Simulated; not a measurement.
Geometry relaxation, with input and output: Mg12ClO12 (part 1 of 4)

System: Mg12ClO12 (slab, 25 atoms in the cell).
Method: DFT PBE, scalar-relativistic, plane waves, PAW, PAW set soft_1, spin-polarised.

The structure derives from an entry of the Crystallography Open Database. The input holds or restrains some coordinates. Forces given for the steps count only the free coordinates. Figures and captions count atoms from 1; the log counts them from 0 in places.

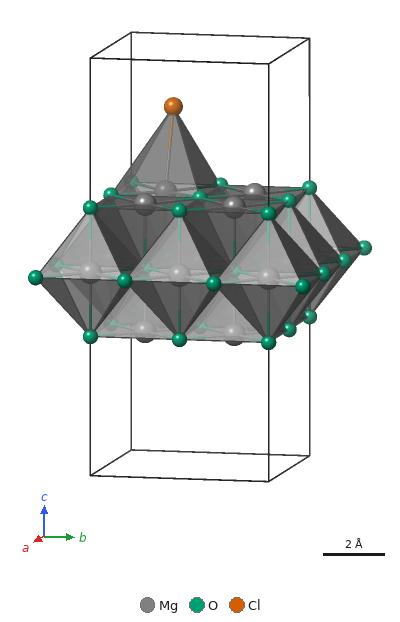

Fig. 1: The starting structure (polyhedral view of the cell of the calculation, with the vacuum cut short, seen slightly off an axis; polyhedra are completed across the faces of the cell). An atom can appear more than once, as a periodic image.

**Key numbers**

```tsv
quantity	value
outcome	converged under the restraints of the input
electrons treated	199
free energy	−31004.5043 eV
work function, top face	7.05 eV
work function, bottom face	4.36 eV
Fermi energy	−1.080 eV
gap on the k-point mesh	0.06 eV
net moment of the cell	1.00 μB
integrated absolute moment	1.07 μB
final volume	716.16 Å³
work function (upper face)	7.05 eV
largest force (length of the vector) at the end, held atoms and coordinates included	1.031 eV/Å
hardware	8 threads of Arm Neoverse N1, 98 GiB of memory available, shared host
wall time	6.3 min (CPU time 49 min)
peak memory	3.7 GiB
```

**Notes**

The program warns: the exchange-correlation potential is rough where the density is thin.

**Input**
```yaml
crystal:
  lattice:
    - [6.0171792582, 0.0, 0.0]
    - [0.0, 6.0171792582, 0.0]
    - [0.0, 0.0, 19.7799623436]
  atoms:
    - { symbol: Mg, position: [0.25, 0.25, 0.2022248541] }
    - { symbol: Mg, position: [0.25, 0.75, 0.2022248541] }
    - { symbol: Mg, position: [0.75, 0.25, 0.2022248541] }
    - { symbol: Mg, position: [0.75, 0.75, 0.2022248541] }
    - { symbol: O, position: [0.0, 0.0, 0.2022248541] }
    - { symbol: O, position: [0.0, 0.5, 0.2022248541] }
    - { symbol: O, position: [0.5, 0.0, 0.2022248541] }
    - { symbol: O, position: [0.5, 0.5, 0.2022248541] }
    - { symbol: Mg, position: [0.0, 0.0, 0.3100331119] }
    - { symbol: Mg, position: [0.0, 0.5, 0.3100331119] }
    - { symbol: Mg, position: [0.5, 0.0, 0.3100331119] }
    - { symbol: Mg, position: [0.5, 0.5, 0.3100331119] }
    - { symbol: O, position: [0.25, 0.25, 0.309540924] }
    - { symbol: O, position: [0.25, 0.75, 0.309540924] }
    - { symbol: O, position: [0.75, 0.25, 0.309540924] }
    - { symbol: O, position: [0.75, 0.75, 0.309540924] }
    - { symbol: Mg, position: [0.25, 0.25, 0.4161289122] }
    - { symbol: Mg, position: [0.25, 0.75, 0.4161289122] }
    - { symbol: Mg, position: [0.75, 0.25, 0.4161289122] }
    - { symbol: Mg, position: [0.75, 0.75, 0.4161289122] }
    - { symbol: O, position: [0.0, 0.0, 0.4186035443] }
    - { symbol: O, position: [0.0, 0.5, 0.4186035443] }
    - { symbol: O, position: [0.5, 0.0, 0.4186035443] }
    - { symbol: O, position: [0.5, 0.5, 0.4186035443] }
    - { symbol: Cl, position: [0.0625, 0.25, 0.5506245777], spin: 1.0 }
basis:
  ecutwfc: 420
kpoints:
  mp_grid: { grid: [5, 5, 1] }
hamiltonian:
  xc: pbe
  pseudopotentials: { kind: paw, paw: { folder: soft_1 } }
scf:
  occupations: { method: gaussian, width: 0.05 }
output:
  forces: true
  eigenvalues: true
  populations: true
  write_density: true
  write_potential: true
  elf: true
  volumetric_format: npy
magnetization:
  spin_polarized: true
relax:
  adjacent_minimum: "off"
  f_tol: 0.025
  max_steps: 16
  constraints:
    - { sites: [0, 1, 2, 3, 4, 5, 6, 7, 8, 9, 10, 11, 12, 13, 14, 15, 16, 17, 18, 19, 20, 21, 22, 23] }
    - { sites: [24], fix: xy }
efield:
  axis: 3
  dipole_correction: true
  ramp_width: 0.04
```

Launch command:
```bash
dft run input.yaml --threads 8 --pin off --max-ram 22528MiB --backend cpu --events-out ev --progress --plain --runs-dir out
```

**Output**
```
Engine: dft, aarch64-unknown-linux-gnu
Pseudopotentials: kind: paw
Pseudopotential: Mg, paw, valence charge 10, recommended cutoff 420 eV (normal), [file]
Pseudopotential: O, paw, valence charge 6, recommended cutoff 420 eV (normal), [file]
Pseudopotential: Cl, paw, valence charge 7, recommended cutoff 420 eV (normal), [file]
Functional definition: PBE
  parameter kappa = 0.804
  parameter beta = 0.06672455060314922
  exchange = pbe_x(kappa = kappa, mu = beta*pi^2/3)
  correlation = pbe_c(beta = beta)
Crystal: 25 atoms, lattice volume = 716.162 Å³
Basis set: ecut = 420 eV, 13951 PW (Γ), exchange–correlation on 90×90×270 points (8 copies of the dense FFT grid, shifted against one another)
Bands: 125, of which v1, the nominal top of the filled ones, is band 100 counted from 1 (99 counted from 0)
Symmetry: 2 space group operations
k-points: 9 of 25 (time reversal used)
Non-local potential: Mg, projectors of the file, l = 0: 3, l = 1: 2, l = 2: 1
Non-local potential: O, projectors of the file, l = 0: 2, l = 1: 2, l = 2: 1
Non-local potential: Cl, projectors of the file, l = 0: 2, l = 1: 2, l = 2: 1
PAW form: soft (Blöchl's): semilocal exchange-correlation on the pseudo side does not see the compensation charge
PAW one-centre angular grid: Mg, 110 points (default); XC on 64 Gauss nodes
PAW one-centre angular grid: O, 110 points (default); XC on 64 Gauss nodes
PAW one-centre angular grid: Cl, 110 points (default); XC on 64 Gauss nodes
Initial density: superposition of atomic densities (neutral atoms: chi_scale 0, normalization atom)
Starting moments: Σ|m| = 1 μB on 1 of 25 sites
Initial wavefunctions: pseudopotential atomic-orbital guess
Functional: x = pbe(κ = 0.804, μ = 0.2195149727645171), c = pbe(β = 0.06672455060314922)
SCF iter   1: F=—  HF=-31028.027364 eV  |F-HF|=—  |Δ(HF+E_count)|=         —  Δρ=5.02e-2 (↑4.94e-2 ↓5.02e-2)  dr2=8.30e1  dr2_m=1.46e-1  M=1.000 μB ∫|m|=1.027 μB  β_m=0.30  ethr=3.10e-3  p=-0.000 e·Å  D=-4.71e-6 V/Å  ΔV_dip=0.00 eV  dr2_dipole=6.44e-4  V_vac-E_F(+/−)=8.42/8.42 eV  ⟨swp⟩=7.7  Hψ=10018  notcnv=0  defer=166
efield: sawtooth ramp at fractional position 0.8564 (placed from the atoms, in the widest stretch of the axis that holds none; the zero of the levels goes with the place), width 0.0400; the density the first Hamiltonian is built on has a dipole p = -0.000 e·Å; the dipole correction subtracts the counter field D = -4.71e-6 V/Å, which shifts the + side's vacuum level by +0.00 eV against the − side's; the planar-averaged density in the ramp window peaks in size at 9.4e-6 e/Å³
preconditioner: auto → Resta (q_TF=auto, 2.204 Å⁻¹)  ε∞=1.8  [insulator: Δε(μ)=0.073 eV  Ē_g=15.833 eV  σ=0.050 eV  W_gap=0.69  n_scr=128 (ndim 8)  ℏωp=14.1 eV  f_vac=0.555  D(μ)=6.44/eV (n_scr^D=28)  ε∞_Penn≈1.8  vacuum switching on, ρ_ref=1.8e-2 e/Å³]
spin=Collinear: Resta preconditioning applied to the charge; magnetization (m = ρ↑ − ρ↓) channel mixes plain (no charge-response kernel on spin).
SCF iter   2: F=—  HF=-31006.614975 eV  |F-HF|=—  |Δ(HF+E_count)|=    2.14e1  Δρ=1.66e-2 (↑1.51e-2 ↓1.66e-2)  dr2=9.65e0  dr2_m=1.53e-1  M=1.000 μB ∫|m|=1.021 μB  β_m=0.30  ethr=3.10e-3  p=0.001 e·Å  D=3.65e-4 V/Å  ΔV_dip=-0.01 eV  dr2_dipole=1.45e-1  V_vac-E_F(+/−)=8.05/8.06 eV  ⟨swp⟩=3.1  Hψ=4265  notcnv=0  defer=365  κ⁻¹=1.0e0(r=1)
preconditioner: auto → LDOS  [metal: Δε(μ)=0.016 eV  Ē_g=14.034 eV  σ=0.050 eV  W_gap=0.18  n_scr=128 (ndim 8)  ℏωp=14.1 eV  f_vac=0.564  D(μ)=13.73/eV (n_scr^D=74)]
spin=Collinear: LDOS preconditioning applied to the charge; magnetization (m = ρ↑ − ρ↓) channel mixes plain (no charge-response kernel on spin).
SCF iter   3: F=—  HF=-31005.091369 eV  |F-HF|=—  |Δ(HF+E_count)|=    1.52e0  Δρ=1.66e-2 (↑1.21e-2 ↓1.66e-2)  dr2=6.58e0  dr2_m=1.89e-1  M=0.194 μB ∫|m|=0.271 μB  β_m=0.30  ethr=3.10e-3  p=-0.252 e·Å  D=-6.37e-2 V/Å  ΔV_dip=1.26 eV  dr2_dipole=7.21e-1  V_vac-E_F(+/−)=7.14/5.88 eV  ⟨swp⟩=3.0  Hψ=3521  notcnv=0  defer=352  κ⁻¹=7.2e-2(r=2)
SCF iter   4: F=—  HF=-31004.743276 eV  |F-HF|=—  |Δ(HF+E_count)|=   3.48e-1  Δρ=1.28e-2 (↑8.74e-3 ↓1.28e-2)  dr2=3.22e0  dr2_m=1.20e-1  M=0.836 μB ∫|m|=0.864 μB  β_m=0.30  ethr=3.10e-3  p=-0.288 e·Å  D=-7.27e-2 V/Å  ΔV_dip=1.44 eV  dr2_dipole=5.13e-1  V_vac-E_F(+/−)=7.42/5.98 eV  ⟨swp⟩=2.0  Hψ=2624  notcnv=0  defer=352  κ⁻¹=9.8e-3(r=3)
SCF iter   5: F=—  HF=-31004.512719 eV  |F-HF|=—  |Δ(HF+E_count)|=   2.31e-1  Δρ=7.05e-3 (↑5.39e-3 ↓7.05e-3)  dr2=9.98e-1  dr2_m=5.16e-2  M=1.000 μB ∫|m|=1.022 μB  β_m=1.00  ethr=1.62e-3  p=-0.437 e·Å  D=-1.10e-1 V/Å  ΔV_dip=2.18 eV  dr2_dipole=5.26e-2  V_vac-E_F(+/−)=7.54/5.35 eV  ⟨swp⟩=2.9  Hψ=2070  notcnv=0  defer=352  κ⁻¹=7.4e-3(r=4)
SCF iter   6: F=—  HF=-31004.448977 eV  |F-HF|=—  |Δ(HF+E_count)|=   6.37e-2  Δρ=3.34e-3 (↑2.75e-3 ↓3.34e-3)  dr2=4.32e-1  dr2_m=7.04e-3  M=1.000 μB ∫|m|=1.044 μB  β_m=0.30  ethr=5.01e-4  p=-0.567 e·Å  D=-1.43e-1 V/Å  ΔV_dip=2.83 eV  dr2_dipole=2.06e-2  V_vac-E_F(+/−)=7.35/4.52 eV  ⟨swp⟩=3.6  Hψ=2726  notcnv=0  defer=360  κ⁻¹=1.9e-3(r=5)
SCF iter   7: F=—  HF=-31004.462930 eV  |F-HF|=—  |Δ(HF+E_count)|=   1.40e-2  Δρ=3.51e-3 (↑2.24e-3 ↓3.51e-3)  dr2=4.46e-1  dr2_m=1.09e-2  M=1.000 μB ∫|m|=1.048 μB  β_m=1.20  ethr=2.17e-4  p=-0.581 e·Å  D=-1.47e-1 V/Å  ΔV_dip=2.90 eV  dr2_dipole=2.93e-2  V_vac-E_F(+/−)=7.33/4.43 eV  ⟨swp⟩=2.4  Hψ=2063  notcnv=0  defer=362
Mixer restart at iter 7: flushing history
spin-set hold released at iteration 7 (site moments contracting): the magnetisation degrees of freedom join the quasi-Newton model from the next iteration; the mixer history was flushed
SCF iter   8: F=—  HF=-31004.463816 eV  |F-HF|=—  |Δ(HF+E_count)|=   8.86e-4  Δρ=2.51e-3 (↑2.30e-3 ↓2.51e-3)  dr2=3.13e-1  dr2_m=2.83e-3  M=0.999 μB ∫|m|=1.068 μB  β_m=0.43  ethr=2.17e-4  p=-0.576 e·Å  D=-1.46e-1 V/Å  ΔV_dip=2.88 eV  dr2_dipole=2.08e-2  V_vac-E_F(+/−)=7.33/4.45 eV  ⟨swp⟩=2.1  Hψ=2687  notcnv=0  defer=362
density mixer auto → msr1: a metal under ldos (density of states about μ 1.22 of a free-electron gas's, 128 screened modes)
SCF iter   9: F=—  HF=-31004.451055 eV  |F-HF|=—  |Δ(HF+E_count)|=   1.28e-2  Δρ=2.58e-3 (↑2.58e-3 ↓2.22e-3)  dr2=3.20e-1  dr2_m=9.45e-3  M=0.869 μB ∫|m|=0.969 μB  β_m=0.57  ethr=1.57e-4  p=-0.581 e·Å  D=-1.47e-1 V/Å  ΔV_dip=2.90 eV  dr2_dipole=2.03e-2  V_vac-E_F(+/−)=7.27/4.37 eV  ⟨swp⟩=2.1  Hψ=2839  notcnv=0  defer=369
SCF iter  10: F=—  HF=-31004.432451 eV  |F-HF|=—  |Δ(HF+E_count)|=   1.86e-2  Δρ=1.68e-3 (↑1.68e-3 ↓9.24e-4)  dr2=7.52e-2  dr2_m=2.74e-3  M=0.999 μB ∫|m|=1.069 μB  β_m=0.67  ethr=1.57e-4  p=-0.581 e·Å  D=-1.47e-1 V/Å  ΔV_dip=2.90 eV  dr2_dipole=4.17e-3  V_vac-E_F(+/−)=7.33/4.43 eV  ⟨swp⟩=1.9  Hψ=2495  notcnv=0  defer=370
SCF iter  11: F=—  HF=-31004.436300 eV  |F-HF|=—  |Δ(HF+E_count)|=   3.85e-3  Δρ=1.16e-3 (↑1.06e-3 ↓1.16e-3)  dr2=2.34e-2  dr2_m=3.60e-3  M=0.998 μB ∫|m|=1.076 μB  β_m=0.60  ethr=3.78e-5  p=-0.596 e·Å  D=-1.50e-1 V/Å  ΔV_dip=2.98 eV  dr2_dipole=1.96e-6  V_vac-E_F(+/−)=7.33/4.36 eV  ⟨swp⟩=2.0  Hψ=2412  notcnv=0  defer=370
SCF iter  12: F=—  HF=-31004.439484 eV  |F-HF|=—  |Δ(HF+E_count)|=   3.18e-3  Δρ=9.14e-4 (↑5.27e-4 ↓9.14e-4)  dr2=8.70e-3  dr2_m=2.18e-3  M=1.000 μB ∫|m|=1.075 μB  β_m=0.63  ethr=1.18e-5  p=-0.579 e·Å  D=-1.46e-1 V/Å  ΔV_dip=2.89 eV  dr2_dipole=3.27e-4  V_vac-E_F(+/−)=7.33/4.44 eV  ⟨swp⟩=2.8  Hψ=2784  notcnv=0  defer=370
SCF iter  13: F=—  HF=-31004.442224 eV  |F-HF|=—  |Δ(HF+E_count)|=   2.74e-3  Δρ=8.30e-4 (↑3.80e-4 ↓8.30e-4)  dr2=1.20e-2  dr2_m=1.18e-3  M=1.000 μB ∫|m|=1.071 μB  β_m=0.57  ethr=4.37e-6  p=-0.588 e·Å  D=-1.49e-1 V/Å  ΔV_dip=2.94 eV  dr2_dipole=1.29e-3  V_vac-E_F(+/−)=7.33/4.39 eV  ⟨swp⟩=2.1  Hψ=3191  notcnv=0  defer=370
SCF iter  14: F=—  HF=-31004.442530 eV  |F-HF|=—  |Δ(HF+E_count)|=   3.06e-4  Δρ=7.27e-4 (↑3.81e-4 ↓7.27e-4)  dr2=1.11e-2  dr2_m=7.60e-4  M=1.000 μB ∫|m|=1.071 μB  β_m=0.50  ethr=4.37e-6  p=-0.580 e·Å  D=-1.47e-1 V/Å  ΔV_dip=2.90 eV  dr2_dipole=5.15e-4  V_vac-E_F(+/−)=7.33/4.43 eV  ⟨swp⟩=2.0  Hψ=2872  notcnv=0  defer=368
SCF iter  15: F=—  HF=-31004.442221 eV  |F-HF|=—  |Δ(HF+E_count)|=   3.08e-4  Δρ=5.63e-4 (↑3.32e-4 ↓5.63e-4)  dr2=7.89e-3  dr2_m=3.52e-4  M=1.000 μB ∫|m|=1.075 μB  β_m=0.75  ethr=4.37e-6  p=-0.576 e·Å  D=-1.46e-1 V/Å  ΔV_dip=2.88 eV  dr2_dipole=2.71e-4  V_vac-E_F(+/−)=7.33/4.45 eV  ⟨swp⟩=2.0  Hψ=2312  notcnv=0  defer=368
SCF iter  16: F=—  HF=-31004.441528 eV  |F-HF|=—  |Δ(HF+E_count)|=   6.93e-4  Δρ=4.05e-4 (↑2.56e-4 ↓4.05e-4)  dr2=4.73e-3  dr2_m=1.42e-4  M=1.000 μB ∫|m|=1.078 μB  β_m=0.87  ethr=3.96e-6  p=-0.574 e·Å  D=-1.45e-1 V/Å  ΔV_dip=2.87 eV  dr2_dipole=1.66e-4  V_vac-E_F(+/−)=7.32/4.45 eV  ⟨swp⟩=1.9  Hψ=2286  notcnv=0  defer=368
SCF iter  17: F=—  HF=-31004.440902 eV  |F-HF|=—  |Δ(HF+E_count)|=   6.27e-4  Δρ=2.53e-4 (↑1.81e-4 ↓2.53e-4)  dr2=1.88e-3  dr2_m=4.57e-5  M=0.997 μB ∫|m|=1.077 μB  β_m=0.87  ethr=2.38e-6  p=-0.571 e·Å  D=-1.44e-1 V/Å  ΔV_dip=2.85 eV  dr2_dipole=3.59e-5  V_vac-E_F(+/−)=7.31/4.46 eV  ⟨swp⟩=1.9  Hψ=2093  notcnv=0  defer=368
SCF iter  18: F=—  HF=-31004.440780 eV  |F-HF|=—  |Δ(HF+E_count)|=   1.22e-4  Δρ=2.55e-4 (↑1.53e-4 ↓2.55e-4)  dr2=1.80e-3  dr2_m=6.52e-5  M=0.978 μB ∫|m|=1.062 μB  β_m=0.93  ethr=9.44e-7  p=-0.570 e·Å  D=-1.44e-1 V/Å  ΔV_dip=2.85 eV  dr2_dipole=6.14e-5  V_vac-E_F(+/−)=7.30/4.45 eV  ⟨swp⟩=2.0  Hψ=2716  notcnv=0  defer=368
SCF iter  19: F=—  HF=-31004.440655 eV  |F-HF|=—  |Δ(HF+E_count)|=   1.25e-4  Δρ=7.58e-5 (↑4.07e-5 ↓7.58e-5)  dr2=1.65e-4  dr2_m=4.70e-6  M=0.986 μB ∫|m|=1.069 μB  β_m=0.97  ethr=9.05e-7  p=-0.570 e·Å  D=-1.44e-1 V/Å  ΔV_dip=2.85 eV  dr2_dipole=6.41e-6  V_vac-E_F(+/−)=7.30/4.45 eV  ⟨swp⟩=1.4  Hψ=1992  notcnv=0  defer=366
SCF iter  20: F=—  HF=-31004.440651 eV  |F-HF|=—  |Δ(HF+E_count)|=   3.09e-6  Δρ=2.22e-5 (↑2.22e-5 ↓1.78e-5)  dr2=9.12e-6  dr2_m=2.58e-7  M=0.990 μB ∫|m|=1.071 μB  β_m=0.75  ethr=7.85e-9  p=-0.570 e·Å  D=-1.44e-1 V/Å  ΔV_dip=2.85 eV  dr2_dipole=8.34e-8  V_vac-E_F(+/−)=7.31/4.46 eV  ⟨swp⟩=31.2  Hψ=26245  notcnv=0
SCF iter  21: F=—  HF=-31004.440652 eV  |F-HF|=—  |Δ(HF+E_count)|=   1.96e-7  Δρ=1.25e-5 (↑1.15e-5 ↓1.25e-5)  dr2=5.54e-6  dr2_m=1.89e-7  M=0.990 μB ∫|m|=1.072 μB  β_m=0.88  ethr=4.58e-9  p=-0.570 e·Å  D=-1.44e-1 V/Å  ΔV_dip=2.85 eV  dr2_dipole=2.92e-7  V_vac-E_F(+/−)=7.31/4.46 eV  ⟨swp⟩=16.5  Hψ=18892  notcnv=0
SCF iter  22: F=-31004.440650 eV  HF=-31004.440652 eV  |F-HF|=1.79e-6  |Δ(HF+E_count)|=   1.56e-7  Δρ=6.76e-6 (↑6.76e-6 ↓6.66e-6)  dr2=1.98e-6  dr2_m=5.12e-8  M=0.990 μB ∫|m|=1.072 μB  ethr=2.78e-9  p=-0.570 e·Å  D=-1.44e-1 V/Å  ΔV_dip=2.85 eV  dr2_dipole=6.43e-8  V_vac-E_F(+/−)=7.31/4.46 eV  ⟨swp⟩=16.0  Hψ=17321  notcnv=0
SCF 1 converged in 22 iterations: F = -31004.440650 eV  dr2 = 1.98e-6
  greatest PAW one-centre occupation: 1.000 electrons in one spin orbital (limit 2), on the Mg atom at site 11 (counted from 0), in its partial waves of l = 0
relax step   1: F+E_penalty+E_count = -31004.44065003 eV  Δ(F+E_penalty+E_count) = +0.000e0 eV  max|allowed force component| = 4.293e-1 eV/Å  Δτ_max = 0.0000 Å  (22 SCF iters, dr2 threshold 1.56e-5 eV, accepted)
Initial density: handed on by an earlier stage of this run
Starting moments: Σ|m| = 1 μB on 1 of 25 sites; this step starts from the density that it was given
Initial wavefunctions: those handed on with the density
iter 1 solved again at ethr=1.43e-5 eV; its pass at ethr=3.10e-3 eV (dr2=2.84e-2 eV) is discarded
```
